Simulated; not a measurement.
Ni: geometry relaxation (part 1 of 2)

The run: geometry relaxation of Ni (P6₃/mmc, 4 atoms in the cell). Method and program: DFT PBEsol, scalar-relativistic, plane waves, PAW, spin-polarised.

The structure was made by swapping elements on the sites of another compound; it need not be a known phase. It belongs to a series of runs on one base structure; here: Co -> Ni on all its sites, cell and atoms relaxed. Figures and captions count atoms from 1; the log counts them from 0 in places.

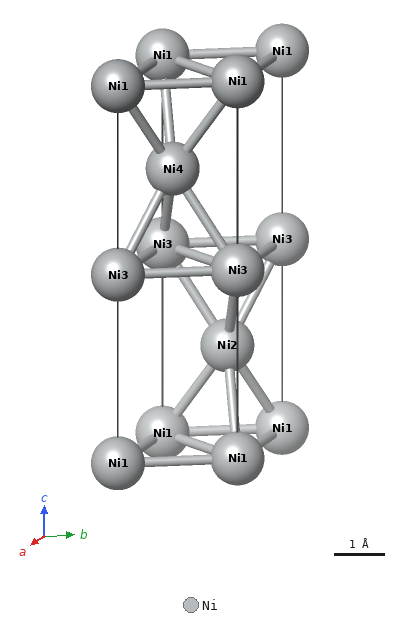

Figure 1. The input geometry (ball-and-stick view of the cell of the calculation, seen slightly off an axis; atoms are numbered from 1 in the order of the input). An atom can appear more than once, as a periodic image. Near neighbours in the periodic cell (some may lie outside the picture): Ni has 12 Ni at 2.42 to 2.43 Å.

Input
```yaml
crystal:
  lattice:
    - [2.4291609474, 0.0, 0.0]
    - [-1.2145804737, 2.1037150903, 0.0]
    - [0.0, 0.0, 7.8803328157]
  atoms:
    - { symbol: Ni, position: [0.0, 0.0, 0.0], spin: 0.8 }
    - { symbol: Ni, position: [0.3333333333, 0.6666666667, 0.25], spin: 0.81 }
    - { symbol: Ni, position: [0.0, 0.0, 0.5], spin: 0.8 }
    - { symbol: Ni, position: [0.6666666667, 0.3333333333, 0.75], spin: 0.81 }
basis:
  ecutwfc: 420
kpoints:
  mp_grid: { grid: [12, 12, 4] }
hamiltonian:
  xc: pbesol
scf:
  occupations: { method: gaussian, width: 0.1 }
output:
  forces: true
  stress: true
  eigenvalues: true
  populations: true
magnetization:
  spin_polarized: true
relax:
  adjacent_minimum: "off"
  f_tol: 0.05
  max_steps: 60
  cell: { stress_tol: 0.5 }
```

Run as:
```bash
dft run input.yaml --threads 1 --pin off --max-ram 2560MiB --backend cpu --events-out ev --progress --plain --runs-dir out
```

What the program printed
```
Engine: dft, x86_64-unknown-linux-gnu
Pseudopotentials: kind: paw
Pseudopotential: Ni, paw, valence charge 18, recommended cutoff 420 eV (normal), Ni.paw
Functional definition: PBEsol
  exchange = pbesol_x
  correlation = pbesol_c
Crystal: 4 atoms, lattice volume = 40.271 Å³
Basis set: ecut = 420 eV, 753 PW (Γ), exchange–correlation on 36×36×108 points (8 copies of the dense FFT grid, shifted against one another)
Bands: 46, of which v1, the nominal top of the filled ones, is band 36 counted from 1 (35 counted from 0)
Symmetry: 24 space group operations
Space group: P63/mmc (ITA 194), of the structure as read, at distance tolerance 3.4e-5 Å
Magnetic group: BNS 194.263 (UNI 1493), of the structure as read, at distance tolerance 3.4e-5 Å
k-points: 57 of 576
Non-local potential: Ni, projectors of the file, l = 0: 3, l = 1: 2, l = 2: 3, l = 3: 1
PAW form: soft (Blöchl's): semilocal exchange-correlation on the pseudo side does not see the compensation charge
PAW frozen core: Ni, regenerated for the run's functional, and the local potential with it (the file was generated under x = pbe(κ = 0.804, μ = 0.2195149727645171), c = pbe(β = 0.06672455060314922))
PAW one-centre angular grid: Ni, 590 points (default); XC on 64 Gauss nodes
Initial density: superposition of atomic densities (chi_scale 0.1, normalization cell)
Starting moments: Σ|m| = 3.22 μB on 4 of 4 sites
Initial wavefunctions: pseudopotential atomic-orbital guess
Functional: x = pbesol(κ = 0.804, μ = 0.12345679012345678), c = pbesol(β = 0.046)
SCF iter   1: F=—  HF=-23217.019191 eV  |F-HF|=—  |Δ(HF+E_count)|=         —  Δρ=9.18e-2 (↑4.12e-2 ↓9.18e-2)  dr2=4.19e0  dr2_m=2.42e-1  M=3.273 μB ∫|m|=3.425 μB  β_m=0.30  ethr=3.10e-3  ⟨swp⟩=5.1  Hψ=16394  notcnv=0  defer=133
Mixer restart at iter 1: flushing history
preconditioner: auto → Kerker (q_TF=auto, 3.006 Å⁻¹)  [metal: Δε(μ)=0.004 eV  Ē_g=9.987 eV  σ=0.100 eV  W_gap=0.03  n_scr=12 (ndim 8)  ℏωp=37.0 eV  f_vac=0.000  D(μ)=5.28/eV (n_scr^D=66)]
spin=Collinear: Kerker preconditioning applied to the charge; magnetization (m = ρ↑ − ρ↓) channel mixes plain (no charge-response kernel on spin).
SCF iter   2: F=—  HF=-23215.943188 eV  |F-HF|=—  |Δ(HF+E_count)|=    1.08e0  Δρ=1.96e-2 (↑1.96e-2 ↓1.82e-2)  dr2=6.11e-2  dr2_m=8.51e-2  M=3.124 μB ∫|m|=3.328 μB  β_m=0.31  ethr=3.10e-3  ⟨swp⟩=2.5  Hψ=8795  notcnv=0  defer=357
SCF iter   3: F=—  HF=-23217.315240 eV  |F-HF|=—  |Δ(HF+E_count)|=         —  Δρ=1.72e-2 (↑1.72e-2 ↓9.73e-3)  dr2=6.28e-2  dr2_m=1.93e-2  M=2.999 μB ∫|m|=3.233 μB  β_m=0.31  ethr=8.49e-5  ⟨swp⟩=2.1  Hψ=9468  notcnv=0  defer=357
Mixer restart at iter 3: flushing history
SCF iter   4: F=—  HF=-23218.298166 eV  |F-HF|=—  |Δ(HF+E_count)|=   9.83e-1  Δρ=1.29e-2 (↑1.29e-2 ↓1.10e-2)  dr2=8.08e-2  dr2_m=5.41e-3  M=2.913 μB ∫|m|=3.168 μB  β_m=0.65  ethr=8.49e-5  ⟨swp⟩=2.2  Hψ=8543  notcnv=0  defer=357
SCF iter   5: F=—  HF=-23219.435233 eV  |F-HF|=—  |Δ(HF+E_count)|=    1.14e0  Δρ=1.52e-2 (↑6.02e-3 ↓1.52e-2)  dr2=9.78e-2  dr2_m=1.22e-2  M=2.757 μB ∫|m|=3.044 μB  β_m=0.71  ethr=8.49e-5  ⟨swp⟩=2.2  Hψ=9711  notcnv=0  defer=357
SCF iter   6: F=—  HF=-23219.751051 eV  |F-HF|=—  |Δ(HF+E_count)|=   3.16e-1  Δρ=4.95e-3 (↑4.95e-3 ↓4.21e-3)  dr2=1.89e-2  dr2_m=6.14e-4  M=2.679 μB ∫|m|=2.966 μB  β_m=0.76  ethr=8.49e-5  ⟨swp⟩=2.0  Hψ=8121  notcnv=0  defer=359
SCF iter   7: F=—  HF=-23219.825824 eV  |F-HF|=—  |Δ(HF+E_count)|=   7.48e-2  Δρ=3.69e-3 (↑2.38e-3 ↓3.69e-3)  dr2=5.69e-3  dr2_m=2.86e-4  M=2.611 μB ∫|m|=2.907 μB  β_m=0.68  ethr=2.63e-5  ⟨swp⟩=2.0  Hψ=9884  notcnv=0  defer=361
SCF iter   8: F=—  HF=-23219.824214 eV  |F-HF|=—  |Δ(HF+E_count)|=   1.61e-3  Δρ=1.87e-3 (↑9.31e-4 ↓1.87e-3)  dr2=2.18e-3  dr2_m=1.29e-4  M=2.611 μB ∫|m|=2.908 μB  β_m=0.63  ethr=7.90e-6  ⟨swp⟩=2.2  Hψ=8779  notcnv=0  defer=363
SCF iter   9: F=—  HF=-23219.824577 eV  |F-HF|=—  |Δ(HF+E_count)|=   3.63e-4  Δρ=1.70e-3 (↑7.85e-4 ↓1.70e-3)  dr2=1.61e-3  dr2_m=1.01e-4  M=2.608 μB ∫|m|=2.906 μB  β_m=0.65  ethr=3.02e-6  ⟨swp⟩=1.0  Hψ=5292  notcnv=0  defer=361
SCF iter  10: F=—  HF=-23219.824368 eV  |F-HF|=—  |Δ(HF+E_count)|=   2.09e-4  Δρ=6.00e-4 (↑3.44e-4 ↓6.00e-4)  dr2=2.51e-4  dr2_m=9.09e-6  M=2.610 μB ∫|m|=2.907 μB  β_m=0.58  ethr=2.24e-6  ⟨swp⟩=2.2  Hψ=6686  notcnv=0  defer=361
SCF iter  11: F=—  HF=-23219.824362 eV  |F-HF|=—  |Δ(HF+E_count)|=   6.49e-6  Δρ=7.95e-5 (↑5.35e-5 ↓7.95e-5)  dr2=1.58e-6  dr2_m=1.17e-6  M=2.608 μB ∫|m|=2.906 μB  β_m=0.79  ethr=3.49e-7  ⟨swp⟩=2.0  Hψ=7108  notcnv=0  defer=361
SCF iter  12: F=—  HF=-23219.824363 eV  |F-HF|=—  |Δ(HF+E_count)|=   1.70e-6  Δρ=1.15e-4 (↑2.83e-5 ↓1.15e-4)  dr2=4.62e-6  dr2_m=1.04e-6  M=2.609 μB ∫|m|=2.906 μB  β_m=0.79  ethr=2.19e-9  ⟨swp⟩=2.0  Hψ=8142  notcnv=0  defer=361
SCF iter  13: F=—  HF=-23219.824365 eV  |F-HF|=—  |Δ(HF+E_count)|=   1.36e-6  Δρ=4.02e-5 (↑1.04e-5 ↓4.02e-5)  dr2=5.45e-7  dr2_m=1.08e-7  M=2.609 μB ∫|m|=2.907 μB  β_m=0.88  ethr=2.19e-9  ⟨swp⟩=2.0  Hψ=7322  notcnv=0  defer=361
SCF iter  14: F=—  HF=-23219.824365 eV  |F-HF|=—  |Δ(HF+E_count)|=   2.17e-7  Δρ=9.33e-6 (↑3.47e-6 ↓9.33e-6)  dr2=3.49e-8  dr2_m=4.35e-9  M=2.609 μB ∫|m|=2.907 μB  β_m=0.94  ethr=7.57e-10  ⟨swp⟩=2.0  Hψ=7248  notcnv=0  defer=361
SCF iter  15: F=-23219.824365 eV  HF=-23219.824365 eV  |F-HF|=6.28e-9  |Δ(HF+E_count)|=   2.98e-9  Δρ=3.97e-6 (↑6.30e-7 ↓3.97e-6)  dr2=6.60e-9  dr2_m=1.14e-9  M=2.609 μB ∫|m|=2.907 μB  ethr=4.84e-11  ⟨swp⟩=6.9  Hψ=22365  notcnv=0
SCF 1 converged in 15 iterations: F = -23219.824365 eV  dr2 = 6.60e-9
  greatest PAW one-centre occupation: 1.001 electrons in one spin orbital (limit 2), on the Ni atom at site 2 (counted from 0), in its partial waves of l = 1
relax step   1: F+E_penalty+E_count = -23219.82436504 eV  Δ(F+E_penalty+E_count) = +0.000e0 eV  max|allowed force component| = 4.626e-17 eV/Å  Δτ_max = 0.0000 Å  P = +8.215 GPa  Ω = 40.271 Å³  (15 SCF iters, dr2 threshold 1.00e-7 eV, accepted)
Crystal: 4 atoms, lattice volume = 40.897 Å³
Initial density: handed on by an earlier stage of this run
Starting moments: Σ|m| = 3.22 μB on 4 of 4 sites; this step starts from the density that it was given
Initial wavefunctions: those handed on with the density
iter 1 solved again at ethr=1.36e-5 eV; its pass at ethr=3.10e-3 eV (dr2=9.82e-3 eV) is discarded
SCF iter   1: F=—  HF=-23219.850302 eV  |F-HF|=—  |Δ(HF+E_count)|=         —  Δρ=3.80e-3 (↑2.52e-3 ↓3.80e-3)  dr2=9.67e-3  dr2_m=1.64e-4  M=2.591 μB ∫|m|=2.900 μB  β_m=0.65  ethr=1.36e-5  ⟨swp⟩=1.4  Hψ=21511  notcnv=0
preconditioner: auto → none  [metal: Δε(μ)=0.010 eV  Ē_g=10.637 eV  σ=0.100 eV  W_gap=0.06  n_scr=4 (ndim 8)  ℏωp=36.7 eV  f_vac=0.000  D(μ)=7.29/eV (n_scr^D=134)]
SCF iter   2: F=—  HF=-23219.854793 eV  |F-HF|=—  |Δ(HF+E_count)|=   4.49e-3  Δρ=5.66e-3 (↑4.54e-3 ↓5.66e-3)  dr2=2.18e-2  dr2_m=1.46e-4  M=2.615 μB ∫|m|=2.921 μB  β_m=0.27  ethr=1.34e-5  ⟨swp⟩=2.0  Hψ=10282  notcnv=0  recentre
SCF iter   3: F=—  HF=-23219.847433 eV  |F-HF|=—  |Δ(HF+E_count)|=   7.36e-3  Δρ=2.84e-4 (↑2.18e-4 ↓2.84e-4)  dr2=4.32e-5  dr2_m=5.04e-6  M=2.604 μB ∫|m|=2.910 μB  β_m=0.45  ethr=1.34e-5  ⟨swp⟩=2.9  Hψ=9877  notcnv=0
SCF iter   4: F=—  HF=-23219.848449 eV  |F-HF|=—  |Δ(HF+E_count)|=   1.02e-3  Δρ=6.51e-4 (↑1.47e-4 ↓6.51e-4)  dr2=8.52e-5  dr2_m=4.93e-5  M=2.614 μB ∫|m|=2.920 μB  β_m=0.45  ethr=5.99e-8  ⟨swp⟩=2.0  Hψ=9365  notcnv=0
SCF iter   5: F=—  HF=-23219.849004 eV  |F-HF|=—  |Δ(HF+E_count)|=   5.55e-4  Δρ=4.64e-4 (↑2.15e-4 ↓4.64e-4)  dr2=5.38e-5  dr2_m=3.00e-5  M=2.620 μB ∫|m|=2.926 μB  β_m=0.48  ethr=5.99e-8  ⟨swp⟩=2.0  Hψ=9328  notcnv=0
SCF iter   6: F=—  HF=-23219.849181 eV  |F-HF|=—  |Δ(HF+E_count)|=   1.77e-4  Δρ=4.24e-4 (↑2.01e-4 ↓4.24e-4)  dr2=4.92e-5  dr2_m=2.39e-5  M=2.624 μB ∫|m|=2.929 μB  β_m=0.06  ethr=5.99e-8  ⟨swp⟩=2.1  Hψ=8624  notcnv=0
SCF iter   7: F=—  HF=-23219.849283 eV  |F-HF|=—  |Δ(HF+E_count)|=   1.02e-4  Δρ=1.53e-4 (↑1.53e-4 ↓1.48e-4)  dr2=2.17e-6  dr2_m=7.10e-6  M=2.626 μB ∫|m|=2.931 μB  β_m=0.35  ethr=5.99e-8  ⟨swp⟩=2.0  Hψ=7437  notcnv=0
SCF iter   8: F=—  HF=-23219.849327 eV  |F-HF|=—  |Δ(HF+E_count)|=   4.38e-5  Δρ=1.46e-4 (↑4.88e-5 ↓1.46e-4)  dr2=5.21e-6  dr2_m=1.71e-6  M=2.639 μB ∫|m|=2.945 μB  β_m=0.58  ethr=3.02e-9  ⟨swp⟩=3.0  Hψ=11602  notcnv=0
SCF iter   9: F=—  HF=-23219.849416 eV  |F-HF|=—  |Δ(HF+E_count)|=   8.98e-5  Δρ=3.66e-5 (↑3.11e-5 ↓3.66e-5)  dr2=8.25e-7  dr2_m=5.63e-8  M=2.635 μB ∫|m|=2.940 μB  β_m=0.79  ethr=3.02e-9  ⟨swp⟩=2.1  Hψ=9554  notcnv=0
SCF iter  10: F=—  HF=-23219.849423 eV  |F-HF|=—  |Δ(HF+E_count)|=   6.22e-6  Δρ=3.26e-5 (↑9.98e-6 ↓3.26e-5)  dr2=4.15e-7  dr2_m=6.05e-8  M=2.634 μB ∫|m|=2.940 μB  β_m=0.90  ethr=1.15e-9  ⟨swp⟩=2.0  Hψ=8366  notcnv=0
SCF iter  11: F=—  HF=-23219.849424 eV  |F-HF|=—  |Δ(HF+E_count)|=   9.91e-7  Δρ=7.75e-6 (↑2.57e-6 ↓7.75e-6)  dr2=2.72e-8  dr2_m=2.67e-9  M=2.634 μB ∫|m|=2.939 μB  β_m=0.95  ethr=5.77e-10  ⟨swp⟩=2.4  Hψ=9070  notcnv=0
SCF iter  12: F=-23219.849423 eV  HF=-23219.849424 eV  |F-HF|=2.79e-7  |Δ(HF+E_count)|=   3.40e-8  Δρ=2.31e-5 (↑5.47e-6 ↓2.31e-5)  dr2=3.08e-7  dr2_m=3.05e-8  M=2.634 μB ∫|m|=2.939 μB  ethr=3.78e-11  ⟨swp⟩=3.2  Hψ=17737  notcnv=0
SCF 2 converged in 12 iterations: F = -23219.849423 eV  dr2 = 3.08e-7
relax step   2: F+E_penalty+E_count = -23219.84942329 eV  Δ(F+E_penalty+E_count) = -2.506e-2 eV  max|allowed force component| = 9.252e-18 eV/Å  Δτ_max = 0.0000 Å  P = +4.231 GPa  Ω = 40.897 Å³  energy of the carried Pulay correction = -2.378e-4 eV  (12 SCF iters, dr2 threshold 4.00e-7 eV, accepted)
Crystal: 4 atoms, lattice volume = 41.585 Å³
Basis set: ecut = 420 eV, 777 PW (Γ), exchange–correlation on 36×36×108 points (8 copies of the dense FFT grid, shifted against one another)
iter 1 solved again at ethr=1.49e-5 eV; its pass at ethr=3.10e-3 eV (dr2=1.08e-2 eV) is discarded
SCF iter   1: F=—  HF=-23219.860557 eV  |F-HF|=—  |Δ(HF+E_count)|=         —  Δρ=3.97e-3 (↑2.69e-3 ↓3.97e-3)  dr2=1.09e-2  dr2_m=1.70e-4  M=2.616 μB ∫|m|=2.933 μB  β_m=0.65  ethr=1.49e-5  ⟨swp⟩=2.0  Hψ=22036  notcnv=0
preconditioner: auto → none  [metal: Δε(μ)=0.008 eV  Ē_g=10.508 eV  σ=0.100 eV  W_gap=0.05  n_scr=4 (ndim 8)  ℏωp=36.4 eV  f_vac=0.000  D(μ)=7.27/eV (n_scr^D=122)]
SCF iter   2: F=—  HF=-23219.865434 eV  |F-HF|=—  |Δ(HF+E_count)|=   4.88e-3  Δρ=5.83e-3 (↑4.83e-3 ↓5.83e-3)  dr2=2.43e-2  dr2_m=1.23e-4  M=2.638 μB ∫|m|=2.953 μB  β_m=0.27  ethr=1.49e-5  ⟨swp⟩=2.0  Hψ=10272  notcnv=0  recentre
SCF iter   3: F=—  HF=-23219.857256 eV  |F-HF|=—  |Δ(HF+E_count)|=   8.18e-3  Δρ=3.57e-4 (↑2.26e-4 ↓3.57e-4)  dr2=5.68e-5  dr2_m=8.06e-6  M=2.627 μB ∫|m|=2.943 μB  β_m=0.46  ethr=1.49e-5  ⟨swp⟩=2.9  Hψ=10020  notcnv=0
SCF iter   4: F=—  HF=-23219.858362 eV  |F-HF|=—  |Δ(HF+E_count)|=   1.11e-3  Δρ=6.57e-4 (↑1.41e-4 ↓6.57e-4)  dr2=1.04e-4  dr2_m=4.54e-5  M=2.638 μB ∫|m|=2.952 μB  β_m=0.73  ethr=7.89e-8  ⟨swp⟩=2.0  Hψ=9398  notcnv=0
SCF iter   5: F=—  HF=-23219.859033 eV  |F-HF|=—  |Δ(HF+E_count)|=   6.70e-4  Δρ=8.07e-4 (↑3.28e-4 ↓8.07e-4)  dr2=3.02e-4  dr2_m=3.75e-5  M=2.645 μB ∫|m|=2.958 μB  β_m=0.64  ethr=7.89e-8  ⟨swp⟩=2.0  Hψ=9070  notcnv=0
SCF iter   6: F=—  HF=-23219.859241 eV  |F-HF|=—  |Δ(HF+E_count)|=   2.08e-4  Δρ=6.23e-4 (↑3.43e-4 ↓6.23e-4)  dr2=2.18e-4  dr2_m=2.17e-5  M=2.648 μB ∫|m|=2.962 μB  β_m=0.16  ethr=7.89e-8  ⟨swp⟩=2.0  Hψ=9452  notcnv=0
SCF iter   7: F=—  HF=-23219.859329 eV  |F-HF|=—  |Δ(HF+E_count)|=   8.81e-5  Δρ=1.65e-4 (↑1.08e-4 ↓1.65e-4)  dr2=4.20e-6  dr2_m=4.35e-6  M=2.652 μB ∫|m|=2.966 μB  β_m=0.46  ethr=7.89e-8  ⟨swp⟩=2.0  Hψ=9372  notcnv=0
SCF iter   8: F=—  HF=-23219.859332 eV  |F-HF|=—  |Δ(HF+E_count)|=   2.65e-6  Δρ=1.21e-4 (↑3.92e-5 ↓1.21e-4)  dr2=4.60e-6  dr2_m=9.45e-7  M=2.659 μB ∫|m|=2.973 μB  β_m=0.61  ethr=5.83e-9  ⟨swp⟩=2.8  Hψ=10151  notcnv=0
SCF iter   9: F=—  HF=-23219.859363 eV  |F-HF|=—  |Δ(HF+E_count)|=   3.12e-5  Δρ=6.41e-5 (↑2.59e-5 ↓6.41e-5)  dr2=1.63e-6  dr2_m=2.12e-7  M=2.657 μB ∫|m|=2.971 μB  β_m=0.81  ethr=5.83e-9  ⟨swp⟩=2.0  Hψ=8422  notcnv=0
SCF iter  10: F=—  HF=-23219.859368 eV  |F-HF|=—  |Δ(HF+E_count)|=   5.66e-6  Δρ=2.89e-5 (↑7.24e-6 ↓2.89e-5)  dr2=2.90e-7  dr2_m=6.92e-8  M=2.656 μB ∫|m|=2.970 μB  β_m=0.77  ethr=2.26e-9  ⟨swp⟩=2.1  Hψ=8448  notcnv=0
SCF iter  11: F=—  HF=-23219.859369 eV  |F-HF|=—  |Δ(HF+E_count)|=   7.53e-7  Δρ=2.97e-5 (↑8.18e-6 ↓2.97e-5)  dr2=4.01e-7  dr2_m=4.89e-8  M=2.656 μB ∫|m|=2.970 μB  β_m=0.82  ethr=4.03e-10  ⟨swp⟩=2.4  Hψ=8349  notcnv=0
SCF iter  12: F=-23219.859369 eV  HF=-23219.859369 eV  |F-HF|=6.62e-8  |Δ(HF+E_count)|=   2.68e-8  Δρ=1.40e-5 (↑4.82e-6 ↓1.40e-5)  dr2=8.54e-8  dr2_m=9.56e-9  M=2.656 μB ∫|m|=2.970 μB  ethr=4.03e-10  ⟨swp⟩=4.3  Hψ=18702  notcnv=0
SCF 3 converged in 12 iterations: F = -23219.859369 eV  dr2 = 8.54e-8
  greatest PAW one-centre occupation: 1.001 electrons in one spin orbital (limit 2), on the Ni atom at site 3 (counted from 0), in its partial waves of l = 1
relax step   3: F+E_penalty+E_count = -23219.85936903 eV  Δ(F+E_penalty+E_count) = -9.946e-3 eV  max|allowed force component| = 1.735e-17 eV/Å  Δτ_max = 0.0000 Å  P = +0.230 GPa  Ω = 41.585 Å³  energy of the carried Pulay correction = -4.951e-4 eV  (12 SCF iters, dr2 threshold 4.00e-7 eV, accepted)
Initial wavefunctions: pseudopotential atomic-orbital guess (no wavefunctions were taken with the density)
iter 1 solved again at ethr=1.61e-8 eV; its pass at ethr=3.10e-3 eV (dr2=1.16e-5 eV) is discarded
```

Cost: the PBEsol cell relaxation behind this (4 atoms in its input) took 1.7 min of wall time on one thread of Intel Xeon at 2.7 GHz, with a peak memory of 0.5 GiB. The host was shared, and the program was a development build.
